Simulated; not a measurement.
# Electron–phonon scattering in YbAl3 (Pm-3m), part 2 of 3

Aim: how strongly do electrons couple to phonons in YbAl3 (Pm-3m), and what resistivity does that give?

DFT PBEsol, scalar-relativistic, plane waves, PAW.

So far. Step 2 (Relaxation): The largest force is now zero by symmetry and the largest stress component 0.037 GPa, small enough for phonons. The relaxed cell has a = 4.179 Å (conventional setting).

**3. Phonons by linear response: q 2×2×2, k 4×4×4**

Before any scattering is computed, the phonons show whether the structure is a minimum.

Contents of input.yaml:

```yaml
crystal:
  lattice:
    - [4.1794522248, 0.0, 0.0]
    - [0.0, 4.1794522248, 0.0]
    - [0.0, 0.0, 4.1794522248]
  atoms:
    - { symbol: Yb, position: [0.0, 0.0, 0.0] }
    - { symbol: Al, position: [0.0, 0.5, 0.5] }
    - { symbol: Al, position: [0.5, 0.5, 0.0] }
    - { symbol: Al, position: [0.5, 0.0, 0.5] }
kpoints:
  mp_grid: { grid: [4, 4, 4] }
hamiltonian:
  xc: pbesol
scf:
  occupations: { method: methfessel_paxton, width: 0.2 }
output:
  eigenvalues: true
phonons:
  method: dfpt
  qmesh: [2, 2, 2]
  temperatures: { t_max: 1000, t_step: 50 }
  qpath:
    path:
      - [[0.0, 0.0, 0.0], [0.0, 0.5, 0.0], [0.5, 0.5, 0.0], [0.0, 0.0, 0.0], [0.5, 0.5, 0.5], [0.0, 0.5, 0.0]]
      - [[0.5, 0.5, 0.5], [0.5, 0.5, 0.0]]
    npoints: 10
```

Command:

```console
$ dft run input.yaml --threads 8 --pin off --max-ram 16384MiB --backend cpu --events-out ev --progress --plain --runs-dir out
```

Numbers of over 12 decimals in the logs are rounded to 6 here.

Output:

```text
[...]
Crystal: 4 atoms, lattice volume = 73.006 Å³
Basis set: ecut = 420 eV, 1365 PW (Γ), exchange–correlation on 60×60×60 points (8 copies of the dense FFT grid, shifted against one another)
Bands: 21, of which v1, the nominal top of the filled ones, is band 17 counted from 1 (16 counted from 0)
Symmetry: 48 space group operations
k-points: 10 of 64
[...]
SCF iter   1: F=—  HF=-15252.630528 eV  |F-HF|=—  |Δ(HF+E_count)|=         —  Δρ=1.72e-1  dr2=1.87e1  ethr=3.10e-3  ⟨swp⟩=5.6  Hψ=1008  notcnv=0
[...]
SCF iter  14: F=-15251.638454 eV  HF=-15251.638454 eV  |F-HF|=3.64e-12  |Δ(HF+E_count)|=  1.09e-11  S|Δr|=    0.00e0  Δρ=1.48e-8  dr2=2.05e-13  ethr=1.00e-12  ⟨swp⟩=5.9  Hψ=1001  notcnv=0
SCF 1 converged in 14 iterations: F = -15251.638454 eV  dr2 = 2.05e-13
[...]
phonons: the bands overlap, so this run is a metal and interpolates without the dipole-dipole term. If the crystal is really an insulator or semiconductor, its LO-TO splitting is missing
NSCF: frozen V_eff on 10 k-points
WARN: eigensolver did not converge in 2 slots of this pass, the one above among them; of largest residual over every band (k=3): 1 band(s) unlocked (lowest unlocked band 20, counted from 0; max residual 2.46e-4 eV among the unlocked bands, 2.46e-4 eV over every band); of lowest unlocked band (k=3): band 20
[...]
DFPT response loops at q = (0, 0, 0) (fractional): preconditioner auto → Kerker (q_TF=auto, 2.390 Å⁻¹) (partly filled bands, converged f_vac=0.000); β = 1.00, the filter's whole step (`scf.mixing.beta` (0.50) is not read by the response loops under this deck's `scf.mixing.preconditioner`; to damp them name `kerker` or `kerker_dos`, under which they read `scf.mixing.beta`, and type it under 1.00, their step now; both keys bind the ground state too); Broyden in place of MSR1
[...]
SCF converged after 14 iterations
Stability not checked: this state was not tested for a lower state beside it, because cold or Methfessel-Paxton smearing, or corrected tetrahedra, fill the levels in a way that the test cannot read (fill_not_monotonic; see scf.lower_state_search)
Free energy (F): -15251.638454 eV
[...]
Internal energy: -15251.734710 eV  (E = F + TS)
E sigma→0 (E₀):  -15251.662518 eV
Entropy (-TS):   0.096256 eV (24.064 meV/atom)
Fermi energy:    10.176995 eV
Step filling:    the computed levels leave a gap of 0.1249 eV = 0.6 smearing widths at the electron count; against every level under it full and every level over it empty, smearing changes F+E_penalty+E_count by +43.764 meV and its σ→0 estimate by +19.700 meV
[...]
--- Band table (eV; the first three rows and the last of 10) ---
  k-point 0: bands = [... 13 lower, 9.9749, 10.1802, 10.1802, 10.1802, 11.9062, 13.0317, 13.0317, 13.0317]
  k-point 1: bands = [... 13 lower, 9.9636, 10.0748, 10.0748, 10.6182, 12.3462, 12.3462, 12.9810, 13.3393]
  k-point 2: bands = [... 13 lower, 9.9530, 9.9772, 9.9772, 11.3987, 12.1058, 12.1058, 12.3350, 13.7396]
  k-point 9: bands = [... 13 lower, 9.9585, 9.9800, 9.9800, 9.9800, 10.0427, 11.5724, 15.6529, 15.6529]
--- Phonons (Γ-DFPT): 3 representative perturbations + reference (Σ response iterations 9) ---
  ASR residual: 1.847e-5 → 0.000e0 eV/Å²; symmetrization residual: 1.811e-6 eV/Å²
  ASR residual per site (eV/Å²): 3.29e-6 1.85e-5 1.85e-5 1.85e-5
  Γ frequencies (cm⁻¹): 0.00 0.00 0.00 182.61 182.61 182.61 240.51 240.51 240.51 269.81 269.81 269.81
--- Phonons (arbitrary-q DFPT): 4 irreducible q on the 2×2×2 mesh ---
  q = [0.0000, 0.0000, 0.0000] (star 1, of the zone-centre solve; hermiticity 3.72e-7, symmetrization 3.31e-12): -0.00 -0.00 0.00 182.61 182.61 182.61 240.51 240.51 240.51 269.81 269.81 269.81
  q = [0.0000, 0.0000, -0.5000] (star 3, 7 solved perturbations in 171 linear systems a pass and spin channel, the states on 27 of 64 k-point pairs; hermiticity 5.41e-7, symmetrization 1.46e-12): 106.48 106.48 127.22 170.87 170.87 202.76 239.84 253.06 253.06 260.44 260.44 264.80
[...]
sum rule: each row above includes the acoustic sum rule's correction from the zone centre's row sums; it moved no ω² by more than (0.43 cm⁻¹)²
  mesh force constants: q→R imaginary residual 1.13e-17; ASR residual 1.847e-5 → 0.000e0 eV/Å²; symmetrization residual 7.105e-15 eV/Å²
  interpolated dispersion: 62 rows × 12 modes
  density of states and harmonic sums: on the 16×16×16 q-mesh, interpolated from the force constants of a 2×2×2 supercell (no non-analytic term)
  largest difference from the sums on the solved wave vectors: F 8.31e-2 eV, S 1.15e-4 and C_V 3.23e-5 eV/K
  zero-point energy: 0.149060 eV/cell   skipped modes (ω ≤ 0): 3   left out of the sums: 6.10e-5 of the cell's modes: C_V's classical limit lies that fraction below 3 k_B per atom; for a crystal, a wire or a layer, F and S can be off by more, and a phonons.interpolated_qmesh denser along its periods is the remedy for the sampling
```

Elapsed: 16 s, on 8 threads of Arm Neoverse V2, shared host; peak memory 0.54 GiB.

Reading the cycles: dr2 is the Hartree energy of the density residual (eV), the measure of convergence; HF is the Harris–Foulkes estimate of the energy, which meets the free energy F at convergence.

Numbers from this step:

```yaml
zero_point_energy: 0.1491 eV/cell
share_of_imaginary_modes_in_the_plain_interpolation_between_solved_wavevectors: 0
highest_frequency_solved_or_plainly_interpolated: 291.3 cm⁻¹
debye_temperature_second_moment: 393 K
```

Solved on the 2×2×2 mesh alone; all other wavevectors are interpolated. Phonon branches along the path, in cm⁻¹:

| point | branch 1 | branch 2 | branch 3 | branch 4 | branch 9 | branch 10 | branch 11 | branch 12 |
| --- | --- | --- | --- | --- | --- | --- | --- | --- |
| Γ | 0 | 0 | 0 | 183 | 240 | 270 | 270 | 270 |
| X | 106 | 106 | 127 | 171 | 253 | 260 | 260 | 265 |
| M | 109 | 109 | 131 | 147 | 248 | 266 | 266 | 291 |
| Γ | 0 | 0 | 0 | 183 | 240 | 270 | 270 | 270 |
| R | 88 | 88 | 88 | 129 | 278 | 288 | 288 | 288 |
| X | 106 | 106 | 127 | 171 | 253 | 260 | 260 | 265 |
| jump to R | 88 | 88 | 88 | 129 | 278 | 288 | 288 | 288 |
| M | 109 | 109 | 131 | 147 | 248 | 266 | 266 | 291 |

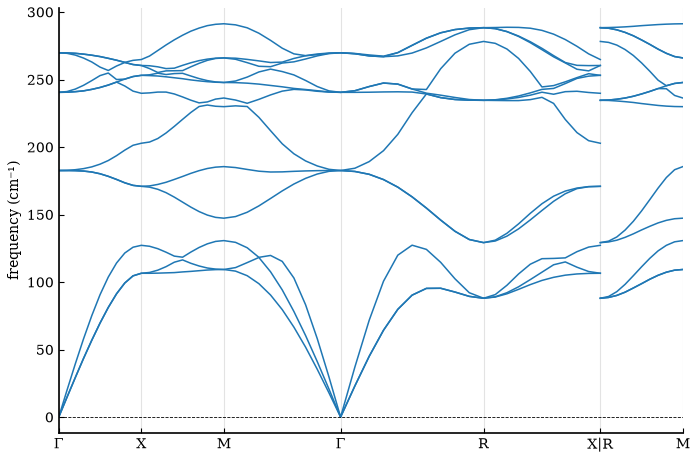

Phonon branches along the path.

Lowest modes at the softest wavevector of the mesh. Modes at q = (0.500, 0.500, 0.500), with each element's share of the kinetic energy:

| mode | frequency (cm⁻¹) | Yb % | Al % |
| --- | --- | --- | --- |
| 1 | 88.0 | 91 | 9 |
| 2 | 88.0 | 91 | 9 |
| 3 | 88.0 | 91 | 9 |
| 4 | 129.2 | 0 | 100 |
| 5 | 129.2 | 0 | 100 |
| 6 | 234.6 | 0 | 100 |

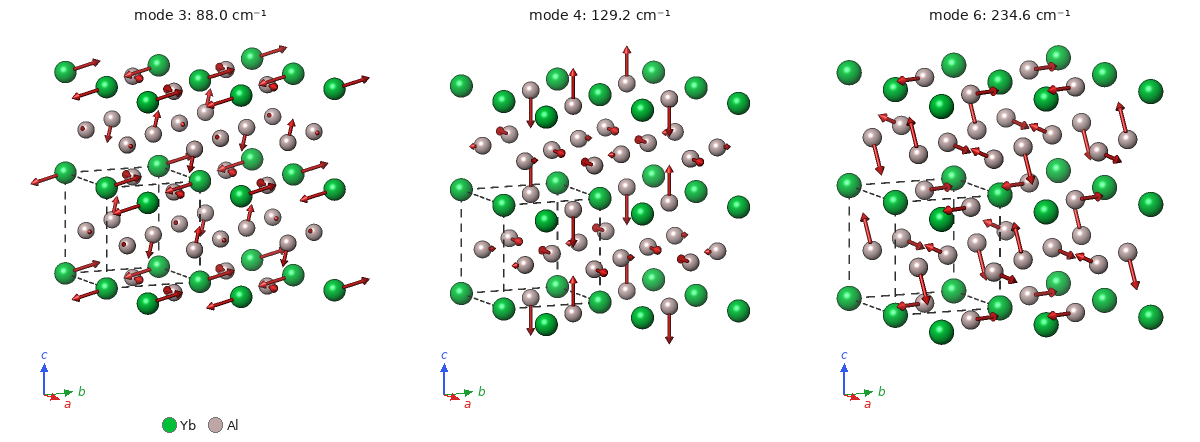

Displacement patterns of modes 3, 4 and 6 at q = (0.500, 0.500, 0.500); arrows are exaggerated. 2×2×2 cells are drawn. Some periodic images of atoms are drawn too.

Among the solved wavevectors the lowest mode, translations apart, is 88 cm⁻¹, so these are real on this k mesh.

**4. Coupling and resistivity: q 2×2×2, k 4×4×4, scattering 8×8×8**

The cheapest meshes give a first estimate and the cost of a run.

Edit input.yaml of step 3 so:

```diff
@@ -27 +27,6 @@
     npoints: 10
+  electrical_resistivity:
+    mesh: [8, 8, 8]
+    temperatures: [20.0, 50.0, 80.0, 100.0, 150.0, 200.0, 273.0, 300.0, 400.0, 500.0, 600.0, 800.0]
+  superconductivity: { mesh: [8, 8, 8], eliashberg_equations: false }
+  electron_occupations: "off"
```

Output:

```text
[...]
Crystal: 4 atoms, lattice volume = 73.006 Å³
Basis set: ecut = 420 eV, 1365 PW (Γ), exchange–correlation on 60×60×60 points (8 copies of the dense FFT grid, shifted against one another)
Bands: 21, of which v1, the nominal top of the filled ones, is band 17 counted from 1 (16 counted from 0)
Symmetry: 48 space group operations
k-points: 10 of 64
[...]
SCF iter   1: F=—  HF=-15252.630528 eV  |F-HF|=—  |Δ(HF+E_count)|=         —  Δρ=1.72e-1  dr2=1.87e1  ethr=3.10e-3  ⟨swp⟩=5.6  Hψ=1008  notcnv=0
[...]
SCF iter  14: F=-15251.638454 eV  HF=-15251.638454 eV  |F-HF|=3.64e-12  |Δ(HF+E_count)|=  1.09e-11  S|Δr|=    0.00e0  Δρ=1.48e-8  dr2=2.05e-13  ethr=1.00e-12  ⟨swp⟩=5.9  Hψ=1001  notcnv=0
SCF 1 converged in 14 iterations: F = -15251.638454 eV  dr2 = 2.05e-13
[...]
SCF iter   1: F=—  HF=-15252.630528 eV  |F-HF|=—  |Δ(HF+E_count)|=         —  Δρ=1.72e-1  dr2=1.87e1  ethr=3.10e-3  ⟨swp⟩=5.6  Hψ=1008  notcnv=0
[...]
SCF iter  14: F=-15251.638454 eV  HF=-15251.638454 eV  |F-HF|=0.00e0  |Δ(HF+E_count)|=  1.09e-11  S|Δr|=    0.00e0  Δρ=1.48e-8  dr2=2.04e-13  ethr=1.00e-12  ⟨swp⟩=3.0  Hψ=542  notcnv=0
SCF 2 converged in 14 iterations: F = -15251.638454 eV  dr2 = 2.04e-13
[...]
SCF converged after 14 iterations
[...]
Free energy (F): -15251.638454 eV
[...]
Internal energy: -15251.734710 eV  (E = F + TS)
E sigma→0 (E₀):  -15251.662518 eV
Entropy (-TS):   0.096256 eV (24.064 meV/atom)
Fermi energy:    10.176995 eV
[...]
--- Band table (eV; the first three rows and the last of 10) ---
  k-point 0: bands = [... 13 lower, 9.9749, 10.1802, 10.1802, 10.1802, 11.9062, 13.0317, 13.0317, 13.0317]
  k-point 1: bands = [... 13 lower, 9.9636, 10.0748, 10.0748, 10.6182, 12.3462, 12.3462, 12.9810, 13.3393]
  k-point 2: bands = [... 13 lower, 9.9530, 9.9772, 9.9772, 11.3987, 12.1058, 12.1058, 12.3350, 13.7396]
  k-point 9: bands = [... 13 lower, 9.9585, 9.9800, 9.9800, 9.9800, 10.0427, 11.5724, 15.6529, 15.6529]
[...]
ASR residual: 1.674e-5 → 0.000e0 eV/Å²; symmetrization residual: 1.140e-7 eV/Å²
  ASR residual per site (eV/Å²): 6.79e-6 1.67e-5 1.67e-5 1.67e-5
[...]
--- Phonons (arbitrary-q DFPT): 4 irreducible q on the 2×2×2 mesh ---
[...]
interpolated dispersion: 62 rows × 12 modes
[...]
--- Electrical resistivity: potentials and phonons of a 2×2×2 supercell ---
  scattering by harmonic phonons alone, with no dipole-dipole term; scattering by other electrons, impurities, surfaces and spin disorder is left out, and so is spin–orbit coupling
  the resistivity is that of a variational response, whose dependence on the energy is improved iteratively
  at the Fermi level of each mesh (of a tensor a third of its trace):
           mesh   spin    states/(eV spin)  plasma energy (eV)         λ      λ_tr    ħω_log (meV)
          8×8×8                     4.4096              4.3860    0.8947    1.0537          24.883
          4×4×4                    28.3088              3.2594    5.5623    7.3628          29.383
  resistivity on the deck's mesh, µΩ·cm:
     T (K)       trace/3  mesh converged            xx            yy            zz    lowest order   relaxation time
     20.00     5.4912e-3              no     5.4912e-3     5.4912e-3     5.4912e-3       3.6659e-2         7.2607e-3
     50.00     2.8797e-1              no     2.8797e-1     2.8797e-1     2.8797e-1       6.1438e-1         2.8538e-1
     80.00      1.1265e0              no      1.1265e0      1.1265e0      1.1265e0        1.6616e0          1.0587e0
    100.00      1.8666e0              no      1.8666e0      1.8666e0      1.8666e0        2.4808e0          1.7533e0
    150.00      3.8802e0              no      3.8802e0      3.8802e0      3.8802e0        4.5873e0          3.6888e0
    200.00      5.7984e0              no      5.7984e0      5.7984e0      5.7984e0        6.6069e0          5.5506e0
    273.00      8.4575e0              no      8.4575e0      8.4575e0      8.4575e0        9.4071e0          8.1316e0
    300.00      9.3819e0              no      9.3819e0      9.3819e0      9.3819e0        1.0417e1          9.0266e0
    400.00      1.2781e1              no      1.2781e1      1.2781e1      1.2781e1        1.4115e1          1.2318e1
    500.00      1.6155e1              no      1.6155e1      1.6155e1      1.6155e1        1.7795e1          1.5593e1
    600.00      1.9478e1              no      1.9478e1      1.9478e1      1.9478e1        2.1440e1          1.8833e1
    800.00      2.5977e1              no      2.5977e1      2.5977e1      2.5977e1        2.8539e1          2.5211e1
  mean free path at 20 K (of a tensor a third of its trace): 33018 nm by what each carries, 27490 by the Fermi surface alone
  Hall coefficient in a weak field at 20 K (a third of the trace): -2.593e-10 m³/C (how far it moves between the two finest meshes is not known); by each state's relaxation time: -4.401e-11 m³/C; by a constant relaxation time: -2.093e-10 m³/C
[...]
the resistivity times a path that all electrons share, by the Fermi surface of the deck's mesh alone (a third of the trace): 1.510e-15 Ω·m²
  not converged in the mesh (λ; λ_tr; the resistivity at 20 K by 18.51 %; the resistivity at 50 K by 14.46 %; the resistivity at 80 K by 24.41 %; the resistivity at 100 K by 31.88 %; the resistivity at 150 K by 44.65 %; the resistivity at 200 K by 45.89 %; the resistivity at 273 K by 55.72 %; the resistivity at 300 K by 53.32 %; the resistivity at 400 K by 52.20 %; the resistivity at 500 K by 55.17 %; the resistivity [...]
  vibrations of 8 cells: unjudged by the run; compare a larger repeat
  the changes of the potential over all sites missed a rigid shift's by 0.00 % (the site terms' by 0.01 %)
  between the force constants' wavevectors the phonons are obtained by Fourier interpolation alone: phonons.electron_occupations is off
--- Superconductivity: potentials and phonons of a 2×2×2 supercell ---
  pairing by harmonic phonons, in the closed forms alone; spin fluctuations are left out, and so is spin–orbit coupling
           mesh         λ    ħω_log (meV)  μ* declared at (meV)
          8×8×8    0.8947          24.883               27.650
          4×4×4    5.5623          29.383               29.705
  λ by the species' shares of the modes' patterns: Yb 0.1198, Al 0.7748
  transition temperature on the deck's mesh (K), isotropic and anisotropic, restricted to the Fermi surface (FSR) and over the full bandwidth (FBW), and the last with the density of states resolved in a narrower window:
        μ*   McMillan   Allen–Dynes      iso. FSR      iso. FBW    aniso. FSR    aniso. FBW  narrow window
      0.08     18.638        19.685             -             -             -             -              -
      0.10     16.737        17.593             -             -             -             -              -
      0.12     14.888        15.586             -             -             -             -              -
      0.13     13.987        14.616             -             -             -             -              -
      0.14     13.102        13.668             -             -             -             -              -
      0.16     11.389        11.844             -             -             -             -              -
      0.20      8.229         8.514             -             -             -             -              -
  not judged without the Eliashberg equations: between neighbouring meshes, the two finest first, λ moves by 521.71 %
  vibrations of 8 cells: unjudged by the run; compare a larger repeat
[...]
```

It took 49 s on 8 threads; peak memory 1.3 GiB; 5 min of CPU time.

This step gave:

* resistivity at 300 K: 9.382 μΩ cm
* coupling constant λ: 0.8947
* density of states at the Fermi level: 4.41 states/eV a spin and cell
* log mean phonon energy ħω_log: 24.88 meV
* transport coupling constant λ_tr: 1.054, 1.054, 1.054 (xx, yy, zz)
* Drude plasma energy: 4.386, 4.386, 4.386 eV (xx, yy, zz)
* resistivity times mean free path: 15.1, 15.1, 15.1 × 10⁻¹⁶ Ω m² (xx, yy, zz)
* second-moment phonon energy ħω₂: 27.65 meV

The Eliashberg function α²F has structure finer than the step of the table below, so its rows give means over 2.5 meV, whole bins alone (the curve runs from 0.141 to 36.0 meV). Peaks (meV: height): α²F 29.20: 10.5, 30.61: 2.29; α²F tr 12.27: 0.684, 15.09: 0.472, 21.58: 0.442, 29.77: 1.22, 33.15: 2.70.

Eliashberg function α²F against phonon energy; means over each step:

| phonon energy (meV) | α²F | α²F tr |
| --- | --- | --- |
| 2.5 | 3.8e-4 | 9.6e-4 |
| 5.0 | 0.00948 | 0.0184 |
| 7.5 | 0.0385 | 0.0684 |
| 10.0 | 0.0672 | 0.182 |
| 12.5 | 0.132 | 0.401 |
| 15.0 | 0.0510 | 0.175 |
| 17.5 | 0.0197 | 0.0835 |
| 20.0 | 0.0804 | 0.230 |
| 22.5 | 0.0778 | 0.227 |
| 25.0 | 0.0860 | 0.304 |
| 27.5 | 0.142 | 0.331 |
| 30.0 | 3.26 | 0.881 |
| 32.5 | 0.417 | 1.35 |

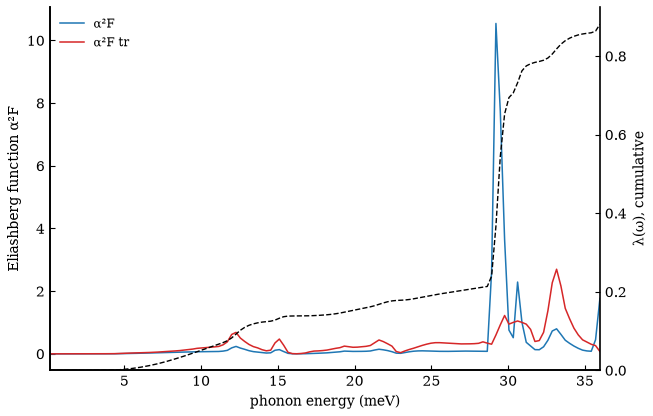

Eliashberg function α²F, plotted against phonon energy. The dashed line is the running λ.

Resistivity, by row:

| T (K) | ρ_xx (μΩ cm) | ρ_yy | ρ_zz | ρ by Ziman's lowest order, mean | ρ by relaxation times, mean | within 2 % of the coarser mesh |
| --- | --- | --- | --- | --- | --- | --- |
| 20 | 0.005491 | 0.005491 | 0.005491 | 0.03666 | 0.007261 | no |
| 50 | 0.288 | 0.288 | 0.288 | 0.6144 | 0.2854 | no |
| 80 | 1.127 | 1.127 | 1.127 | 1.662 | 1.059 | no |
| 100 | 1.867 | 1.867 | 1.867 | 2.481 | 1.753 | no |
| 150 | 3.88 | 3.88 | 3.88 | 4.587 | 3.689 | no |
| 200 | 5.798 | 5.798 | 5.798 | 6.607 | 5.551 | no |
| 273 | 8.457 | 8.457 | 8.457 | 9.407 | 8.132 | no |
| 300 | 9.382 | 9.382 | 9.382 | 10.42 | 9.027 | no |
| 400 | 12.78 | 12.78 | 12.78 | 14.12 | 12.32 | no |
| 500 | 16.15 | 16.15 | 16.15 | 17.8 | 15.59 | no |
| 600 | 19.48 | 19.48 | 19.48 | 21.44 | 18.83 | no |
| 800 | 25.98 | 25.98 | 25.98 | 28.54 | 25.21 | no |

Some states were left unconverged by the eigensolver. By its own test the run is not converged in the mesh. λ = 0.895 and 9.38 μΩ cm at 300 K. The run's own test puts 53 % between its two finest meshes on the component of the resistivity at 300 K that moves most, so it is not converged. By the run's own test λ moves by 522 % between its two finest scattering meshes.

(Part 2 of 3 ends here.)

[Logs are printed without paths, hosts, clocks, repeated set-up lines and the standing remarks that a program may print on its own settings, such as how far it seeks lower states.]

[Hosts, paths, dates, database ids (printed as entryN), source tags and the programs' standing remarks are cut or masked in the printed files.]
